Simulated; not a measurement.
**Single-point calculation, with input and output: In₂Ni₃Se₂ (part 1 of 2)**

The run: single-point calculation of In₂Ni₃Se₂ (14 atoms in the cell). Method and program: DFT r2SCAN, scalar-relativistic, plane waves, PAW, spin-polarised.

The structure derives from a Materials Project entry.

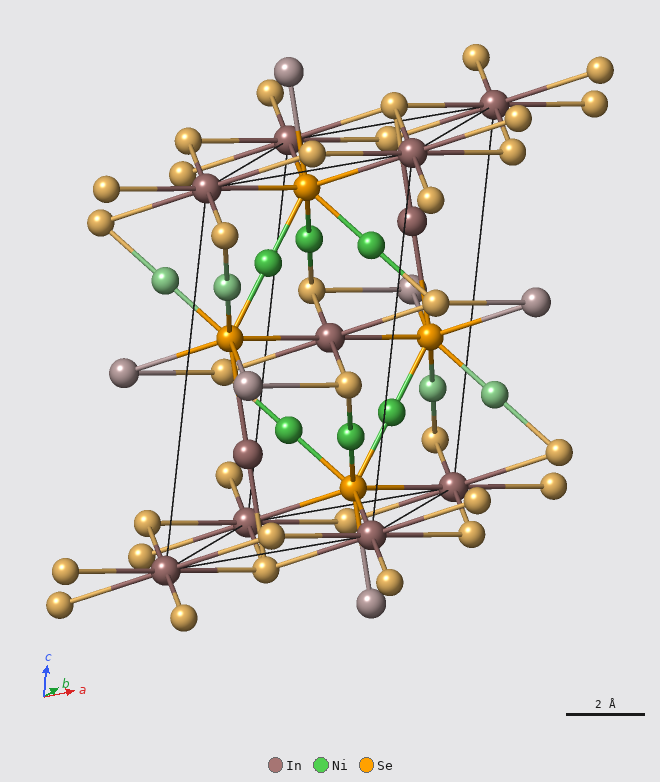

The input geometry (ball-and-stick view of the reduced cell, seen slightly off an axis; neighbours outside the cell are drawn fainter).

### Results in brief

```tsv
quantity	value
outcome	converged
space group (tolerance 0.01 Å)	R-3m (166)
electrons treated	224
free energy	−79436.5940 eV
Fermi energy	13.337 eV
gap on the k-point mesh	none (metallic)
net moment of the cell	0.00 μB
integrated absolute moment	0.00 μB
pressure	−0.01 GPa
largest force (length of the vector)	0.005 eV/Å
hardware	4 threads of Intel Xeon (Granite Rapids), 64 GiB of memory available, shared host
wall time	91 s (CPU time 5.5 min)
peak memory	2.9 GiB
```

The program warns: the state was not tested for a lower one.

### Input file
```yaml
crystal:
  lattice:
    - [2.7109239636, -1.5651526801, 9.4311159509]
    - [0.0, 3.1303053603, 9.4311159509]
    - [-2.7109239636, -1.5651526801, 9.4311159509]
  atoms:
    - { symbol: In, position: [0.0, 0.0, 0.0] }
    - { symbol: In, position: [0.25, 0.25, 0.25] }
    - { symbol: Ni, position: [0.25, -0.25, 0.25], spin: 0.8 }
    - { symbol: Ni, position: [-0.25, 0.25, 0.25], spin: 0.8 }
    - { symbol: Ni, position: [0.25, 0.25, -0.25], spin: 0.8 }
    - { symbol: Se, position: [0.1412762512, 0.1412762512, 0.1412762512] }
    - { symbol: Se, position: [0.3587237488, 0.3587237488, 0.3587237488] }
    - { symbol: In, position: [0.5, 0.5, 0.5] }
    - { symbol: In, position: [0.75, 0.75, 0.75] }
    - { symbol: Ni, position: [0.75, 0.25, 0.75], spin: -0.8 }
    - { symbol: Ni, position: [0.25, 0.75, 0.75], spin: -0.8 }
    - { symbol: Ni, position: [0.75, 0.75, 0.25], spin: -0.8 }
    - { symbol: Se, position: [0.6412762512, 0.6412762512, 0.6412762512] }
    - { symbol: Se, position: [0.8587237488, 0.8587237488, 0.8587237488] }
basis:
  ecutwfc: 500
  ecutrho_ratio: 4
kpoints:
  mp_grid: { grid: [6, 6, 6] }
hamiltonian:
  xc: r2scan
scf:
  occupations: { method: gaussian, width: 0.05 }
  lower_state_search: "off"
output:
  forces: true
  stress: true
  eigenvalues: true
  populations: true
magnetization:
  spin_polarized: true
```

Command:
```bash
dft run input.yaml --threads 4 --pin off --max-ram 10240MiB --backend cpu --events-out ev --progress --plain --runs-dir out
```

### What the program printed
```
basis.fft_grid_basis auto: the FFT boxes are laid along the combinations [[1, 0, -1], [0, 1, -1], [0, 0, 1]] of the cell's own vectors, 5.422, 5.422 and 9.937 Å long. The dense box has 40×40×75 points. Along the cell's own vectors, as sized, it would have 75×75×75, 3.52 times as many. Of the 12 symmetry operations that the crystal satisfies within crystal.symmetry.tolerance (time reversal apart; of a slab, those that keep its plane) the dense box along the cell's own vectors carries 12, and the one as laid loses 8 of those. basis.fft_grid_basis: typed keeps the cell's own vectors: state it where this run's energies or levels are differenced outside the engine with another run's, or held beside a run that keeps those vectors.
Engine: dft, x86_64-unknown-linux-gnu
Pseudopotentials: kind: paw
Pseudopotential: In, paw, valence charge 13, recommended cutoff 500 eV (meta_gga), In.paw
Pseudopotential: Ni, paw, valence charge 18, recommended cutoff 500 eV (meta_gga), Ni.paw
Pseudopotential: Se, paw, valence charge 16, recommended cutoff 500 eV (meta_gga), Se.paw
Functional definition: r2SCAN
  parameter k0 = 0.174
  parameter k1 = 0.065
  parameter a1 = 4.9479
  exchange = r2scan_x(k0 = k0, k1 = k1, a1 = a1)
  correlation = r2scan_c
Crystal: 14 atoms, lattice volume = 240.098 Å³
Basis set: ecut = 500 eV, 6071 PW (Γ), FFT grids on a1−a3, a2−a3, a3, exchange–correlation on 160×160×300 points (64 copies of the dense FFT grid, shifted against one another)
Bands: 138, of which v1, the nominal top of the filled ones, is band 112 counted from 1 (111 counted from 0)
Symmetry: 12 space group operations
Space group: R-3m (ITA 166), of the structure as read, at distance tolerance 6.2e-5 Å
Magnetic group: BNS 166.102 (UNI 1332), of the structure as read, at distance tolerance 6.2e-5 Å
k-points: 32 of 216
Non-local potential: In, projectors of the file, l = 0: 2, l = 1: 2, l = 2: 2, l = 3: 2
Non-local potential: Ni, projectors of the file, l = 0: 3, l = 1: 2, l = 2: 3, l = 3: 1
Non-local potential: Se, projectors of the file, l = 0: 2, l = 1: 2, l = 2: 3, l = 3: 1
PAW form: soft (Blöchl's): semilocal exchange-correlation on the pseudo side does not see the compensation charge
PAW frozen core: In, regenerated for the run's functional (the file was generated under x = pbe(κ = 0.804, μ = 0.2195149727645171), c = pbe(β = 0.06672455060314922))
PAW frozen core: Ni, regenerated for the run's functional (the file was generated under x = pbe(κ = 0.804, μ = 0.2195149727645171), c = pbe(β = 0.06672455060314922))
PAW frozen core: Se, regenerated for the run's functional (the file was generated under x = pbe(κ = 0.804, μ = 0.2195149727645171), c = pbe(β = 0.06672455060314922))
PAW one-centre angular grid: In, 590 points (default); XC on 289 of its mesh's 2783 points in the sphere
PAW one-centre angular grid: Ni, 590 points (default); XC on 160 Gauss nodes
PAW one-centre angular grid: Se, 590 points (default); XC on 160 Gauss nodes
Initial density: superposition of atomic densities (chi_scale 0.1, normalization cell, long waves kept (reshape's long-wave potential 0.01 eV rms))
Starting moments: Σ|m| = 4.8 μB on 6 of 14 sites
Starting magnetic order: antiferromagnet; a translation exchanges its spin sublattices: spin-degenerate at every k-point
Initial wavefunctions: pseudopotential atomic-orbital guess
Functional: x = r2scan, c = r2scan; τ floored in thin density (d = 2e-4 eV/Å³)
the translation (0.5, 0.5, 0.5) carries every atom to within crystal.symmetry.tolerance of an atom of its element with the starting moment reversed, but both spin channels are solved: the dense FFT box has an odd point count along it
SCF iter   1: F=-79296.113559 eV  HF=-79466.686632 eV  |F-HF|=1.71e2  |Δ(HF+E_count)|=         —  Δρ=1.49e-1 (↑1.49e-1 ↓1.49e-1)  dr2=1.85e2  dr2_τ=2.80e-1  dr2_m=5.59e0  M=0.000 μB ∫|m|=0.644 μB  β_m=0.30  ethr=3.10e-3  ⟨swp⟩=5.2  Hψ=30098  notcnv=0  defer=173
preconditioner: auto → Kerker (q_TF=auto, 2.697 Å⁻¹)  [metal: Δε(μ)=0.025 eV  Ē_g=13.488 eV  σ=0.050 eV  W_gap=0.27  n_scr=86 (ndim 8)  ℏωp=27.9 eV  f_vac=0.000  D(μ)=4.69/eV (n_scr^D=28)]
spin=Collinear: Kerker preconditioning applied to the charge; magnetization (m = ρ↑ − ρ↓) channel mixes plain (no charge-response kernel on spin).
SCF iter   2: F=-79424.399887 eV  HF=-79442.007950 eV  |F-HF|=1.76e1  |Δ(HF+E_count)|=    2.47e1  Δρ=4.00e-2 (↑4.00e-2 ↓4.00e-2)  dr2=2.06e1  dr2_τ=1.25e-1  dr2_m=1.74e0  M=0.000 μB ∫|m|=1.189 μB  β_m=0.30  ethr=3.10e-3  ⟨swp⟩=4.6  Hψ=21367  notcnv=0  defer=1184  κ⁻¹=1.0e0(r=1)
SCF iter   3: F=-79428.341474 eV  HF=-79438.678963 eV  |F-HF|=1.03e1  |Δ(HF+E_count)|=    3.33e0  Δρ=3.06e-2 (↑3.06e-2 ↓3.06e-2)  dr2=1.33e1  dr2_τ=9.48e-3  dr2_m=1.00e0  M=-0.000 μB ∫|m|=1.083 μB  β_m=0.30  ethr=3.10e-3  ⟨swp⟩=3.1  Hψ=13556  notcnv=0  defer=1212  κ⁻¹=8.1e-3(r=2)
SCF iter   4: F=-79431.982091 eV  HF=-79436.654329 eV  |F-HF|=4.67e0  |Δ(HF+E_count)|=    2.02e0  Δρ=3.76e-2 (↑3.75e-2 ↓3.76e-2)  dr2=9.12e0  dr2_τ=4.68e-2  dr2_m=7.94e-2  M=0.001 μB ∫|m|=1.852 μB  β_m=1.00  ethr=3.10e-3  ⟨swp⟩=3.5  Hψ=13304  notcnv=0  defer=1200  κ⁻¹=4.0e-4(r=3)
SCF iter   5: F=-79436.452960 eV  HF=-79436.658203 eV  |F-HF|=2.05e-1  |Δ(HF+E_count)|=   3.87e-3  Δρ=9.05e-3 (↑9.04e-3 ↓9.05e-3)  dr2=5.85e-1  dr2_τ=8.71e-3  dr2_m=5.49e-2  M=-0.000 μB ∫|m|=1.581 μB  β_m=0.30  ethr=3.10e-3  ⟨swp⟩=2.5  Hψ=10954  notcnv=0  defer=1172  κ⁻¹=1.0e-4(r=4)
SCF iter   6: F=-79435.467879 eV  HF=-79436.407323 eV  |F-HF|=9.39e-1  |Δ(HF+E_count)|=   2.51e-1  Δρ=9.83e-3 (↑9.70e-3 ↓9.83e-3)  dr2=1.22e0  dr2_τ=2.32e-3  dr2_m=1.66e-3  M=0.007 μB ∫|m|=1.779 μB  β_m=1.00  ethr=2.61e-4  ⟨swp⟩=3.0  Hψ=16026  notcnv=0  defer=1170  κ⁻¹=3.0e-5(r=5)
SCF iter   7: F=-79436.462493 eV  HF=-79436.447591 eV  |F-HF|=1.49e-2  |Δ(HF+E_count)|=   4.03e-2  Δρ=8.03e-3 (↑7.21e-3 ↓8.03e-3)  dr2=3.03e-1  dr2_τ=1.66e-3  dr2_m=4.21e-2  M=-0.005 μB ∫|m|=1.486 μB  β_m=0.30  ethr=2.61e-4  ⟨swp⟩=3.0  Hψ=13692  notcnv=0  defer=1184  κ⁻¹=2.2e-5(r=6)
SCF iter   8: F=-79436.449031 eV  HF=-79436.535319 eV  |F-HF|=8.63e-2  |Δ(HF+E_count)|=   8.77e-2  Δρ=7.86e-3 (↑7.86e-3 ↓7.64e-3)  dr2=3.22e-1  dr2_τ=4.99e-4  dr2_m=3.94e-2  M=0.003 μB ∫|m|=1.388 μB  β_m=0.30  ethr=1.35e-4  ⟨swp⟩=2.0  Hψ=8341  notcnv=0  defer=1184
Mixer restart at iter 8: flushing history
spin-set hold released at iteration 8 (site moments contracting): the magnetisation degrees of freedom join the quasi-Newton model from the next iteration; the mixer history was flushed
SCF iter   9: F=-79436.527051 eV  HF=-79436.573401 eV  |F-HF|=4.63e-2  |Δ(HF+E_count)|=   3.81e-2  Δρ=5.53e-3 (↑5.06e-3 ↓5.53e-3)  dr2=1.31e-1  dr2_τ=3.69e-4  dr2_m=2.97e-2  M=-0.002 μB ∫|m|=1.329 μB  β_m=0.30  ethr=1.35e-4  ⟨swp⟩=2.0  Hψ=8340  notcnv=0  defer=1184  κ⁻¹=1.0e0(r=1)
SCF iter  10: F=-79436.532701 eV  HF=-79436.585359 eV  |F-HF|=5.27e-2  |Δ(HF+E_count)|=   1.20e-2  Δρ=4.77e-3 (↑4.77e-3 ↓2.47e-3)  dr2=6.71e-2  dr2_τ=1.17e-4  dr2_m=1.84e-2  M=0.014 μB ∫|m|=1.159 μB  β_m=0.30  ethr=5.87e-5  ⟨swp⟩=2.0  Hψ=9422  notcnv=0  defer=1184  κ⁻¹=3.6e-1(r=2)
SCF iter  11: F=-79436.574994 eV  HF=-79436.574340 eV  |F-HF|=6.54e-4  |Δ(HF+E_count)|=   1.10e-2  Δρ=2.68e-3 (↑2.19e-3 ↓2.68e-3)  dr2=7.70e-3  dr2_τ=6.02e-5  dr2_m=1.22e-2  M=-0.002 μB ∫|m|=1.082 μB  β_m=0.30  ethr=3.00e-5  ⟨swp⟩=2.0  Hψ=9295  notcnv=0  defer=1184  κ⁻¹=5.5e-3(r=3)
SCF iter  12: F=-79436.522702 eV  HF=-79436.573574 eV  |F-HF|=5.09e-2  |Δ(HF+E_count)|=   7.66e-4  Δρ=4.84e-3 (↑4.80e-3 ↓4.84e-3)  dr2=1.43e-1  dr2_τ=1.20e-4  dr2_m=1.68e-3  M=0.000 μB ∫|m|=0.809 μB  β_m=0.30  ethr=3.44e-6  ⟨swp⟩=2.1  Hψ=15865  notcnv=0  defer=1196  κ⁻¹=1.8e-3(r=4)
SCF iter  13: F=-79436.559483 eV  HF=-79436.593974 eV  |F-HF|=3.45e-2  |Δ(HF+E_count)|=   2.04e-2  Δρ=2.88e-3 (↑2.86e-3 ↓2.88e-3)  dr2=5.65e-2  dr2_τ=4.63e-5  dr2_m=1.50e-3  M=-0.000 μB ∫|m|=0.777 μB  β_m=0.30  ethr=3.44e-6  ⟨swp⟩=2.0  Hψ=17704  notcnv=0  defer=1196  κ⁻¹=1.3e-4(r=5)
SCF iter  14: F=-79436.588692 eV  HF=-79436.588824 eV  |F-HF|=1.33e-4  |Δ(HF+E_count)|=   5.15e-3  Δρ=9.44e-4 (↑9.44e-4 ↓7.95e-4)  dr2=1.04e-3  dr2_τ=1.53e-5  dr2_m=1.48e-3  M=0.001 μB ∫|m|=0.635 μB  β_m=0.30  ethr=3.44e-6  ⟨swp⟩=2.0  Hψ=10838  notcnv=0  defer=1196  κ⁻¹=8.1e-5(r=6)
SCF iter  15: F=-79436.590253 eV  HF=-79436.589947 eV  |F-HF|=3.06e-4  |Δ(HF+E_count)|=   1.12e-3  Δρ=9.95e-4 (↑9.95e-4 ↓8.99e-4)  dr2=1.96e-3  dr2_τ=8.56e-6  dr2_m=1.15e-3  M=0.001 μB ∫|m|=0.524 μB  β_m=0.30  ethr=4.66e-7  ⟨swp⟩=2.0  Hψ=14808  notcnv=0  defer=1196  κ⁻¹=1.5e-5(r=7)
SCF iter  16: F=-79436.591034 eV  HF=-79436.590807 eV  |F-HF|=2.27e-4  |Δ(HF+E_count)|=   8.60e-4  Δρ=8.55e-4 (↑8.55e-4 ↓7.43e-4)  dr2=1.21e-3  dr2_τ=6.35e-6  dr2_m=9.19e-4  M=0.001 μB ∫|m|=0.474 μB  β_m=0.30  ethr=4.66e-7  ⟨swp⟩=2.0  Hψ=10069  notcnv=0  defer=1196  κ⁻¹=7.9e-6(r=8)
SCF iter  17: F=-79436.592283 eV  HF=-79436.592211 eV  |F-HF|=7.15e-5  |Δ(HF+E_count)|=   1.40e-3  Δρ=6.38e-4 (↑6.38e-4 ↓5.69e-4)  dr2=6.55e-4  dr2_τ=3.73e-6  dr2_m=5.67e-4  M=0.000 μB ∫|m|=0.358 μB  β_m=0.30  ethr=4.66e-7  ⟨swp⟩=2.0  Hψ=14692  notcnv=0  defer=1196  κ⁻¹=2.9e-6(r=8)
SCF iter  18: F=-79436.593646 eV  HF=-79436.593824 eV  |F-HF|=1.78e-4  |Δ(HF+E_count)|=   1.61e-3  Δρ=2.43e-4 (↑2.43e-4 ↓2.37e-4)  dr2=3.31e-4  dr2_τ=5.56e-7  dr2_m=2.31e-5  M=-0.001 μB ∫|m|=0.016 μB  β_m=0.44  ethr=2.92e-7  ⟨swp⟩=3.0  Hψ=17723  notcnv=0  defer=1196  κ⁻¹=7.5e-7(r=8)
SCF iter  19: F=-79436.593769 eV  HF=-79436.593738 eV  |F-HF|=3.06e-5  |Δ(HF+E_count)|=   8.62e-5  Δρ=1.23e-4 (↑1.21e-4 ↓1.23e-4)  dr2=7.19e-5  dr2_τ=2.31e-7  dr2_m=8.44e-6  M=-0.001 μB ∫|m|=0.074 μB  β_m=1.20  ethr=1.48e-7  ⟨swp⟩=2.0  Hψ=15132  notcnv=0  defer=1196  κ⁻¹=9.0e-7(r=8)
SCF iter  20: F=-79436.594012 eV  HF=-79436.594005 eV  |F-HF|=7.03e-6  |Δ(HF+E_count)|=   2.67e-4  Δρ=7.12e-5 (↑6.74e-5 ↓7.12e-5)  dr2=2.36e-5  dr2_τ=4.43e-8  dr2_m=1.24e-6  M=-0.001 μB ∫|m|=0.004 μB  β_m=1.20  ethr=3.21e-8  ⟨swp⟩=2.2  Hψ=15152  notcnv=0  defer=1198  κ⁻¹=7.2e-6(r=8)
SCF iter  21: F=-79436.594010 eV  HF=-79436.594012 eV  |F-HF|=1.68e-6  |Δ(HF+E_count)|=   6.91e-6  Δρ=4.57e-5 (↑4.57e-5 ↓4.56e-5)  dr2=1.34e-5  dr2_τ=1.49e-8  dr2_m=9.55e-8  M=-0.001 μB ∫|m|=0.015 μB  β_m=1.20  ethr=1.05e-8  ⟨swp⟩=2.0  Hψ=10208  notcnv=0  defer=1198  κ⁻¹=6.5e-6(r=8)
SCF iter  22: F=-79436.594018 eV  HF=-79436.594017 eV  |F-HF|=1.34e-6  |Δ(HF+E_count)|=   4.67e-6  Δρ=1.21e-5 (↑1.20e-5 ↓1.21e-5)  dr2=5.97e-7  dr2_τ=3.55e-9  dr2_m=3.78e-8  M=-0.001 μB ∫|m|=0.009 μB  β_m=1.20  ethr=5.97e-9  ⟨swp⟩=2.0  Hψ=10458  notcnv=0  defer=1198  κ⁻¹=1.4e-5(r=8)
SCF iter  23: F=-79436.594019 eV  HF=-79436.594018 eV  |F-HF|=1.25e-7  |Δ(HF+E_count)|=   1.81e-6  Δρ=1.84e-5 (↑1.80e-5 ↓1.84e-5)  dr2=1.95e-6  dr2_τ=2.80e-9  dr2_m=6.18e-9  M=-0.001 μB ∫|m|=0.003 μB  β_m=1.20  ethr=2.66e-10  ⟨swp⟩=2.4  Hψ=14978  notcnv=0  defer=1198  κ⁻¹=1.7e-5(r=8)
SCF iter  24: F=-79436.594019 eV  HF=-79436.594019 eV  |F-HF|=7.75e-8  |Δ(HF+E_count)|=   9.86e-7  Δρ=3.67e-6 (↑3.67e-6 ↓3.38e-6)  dr2=1.09e-7  dr2_τ=2.03e-10  dr2_m=9.13e-10  M=-0.001 μB ∫|m|=0.001 μB  β_m=1.20  ethr=2.66e-10  ⟨swp⟩=2.0  Hψ=14854  notcnv=0  defer=1198  κ⁻¹=9.2e-6(r=8)
SCF iter  25: F=-79436.594019 eV  HF=-79436.594019 eV  |F-HF|=4.80e-10  |Δ(HF+E_count)|=   3.20e-8  Δρ=1.92e-6 (↑1.87e-6 ↓1.92e-6)  dr2=2.55e-8  dr2_τ=8.25e-11  dr2_m=1.01e-10  M=-0.001 μB ∫|m|=0.001 μB  ethr=4.46e-11  ⟨swp⟩=11.7  Hψ=49755  notcnv=0
SCF 1 converged in 25 iterations: F = -79436.594019 eV  dr2 = 2.55e-8
  greatest PAW one-centre occupation: 1.002 electrons in one spin orbital (limit 2), on the Ni atom at site 4 (counted from 0), in its partial waves of l = 1
```

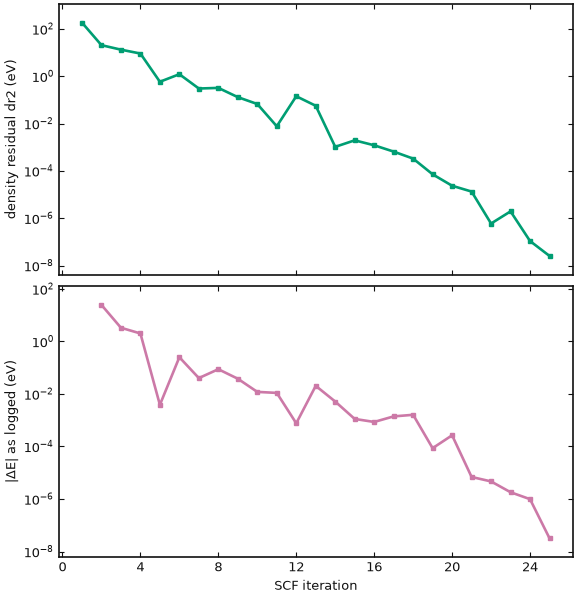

Convergence of the self-consistent field: density residual dr2 and size of the energy change against the SCF iteration. The residual falls unevenly and jumps up by a factor of two or more 3 times on the way down.
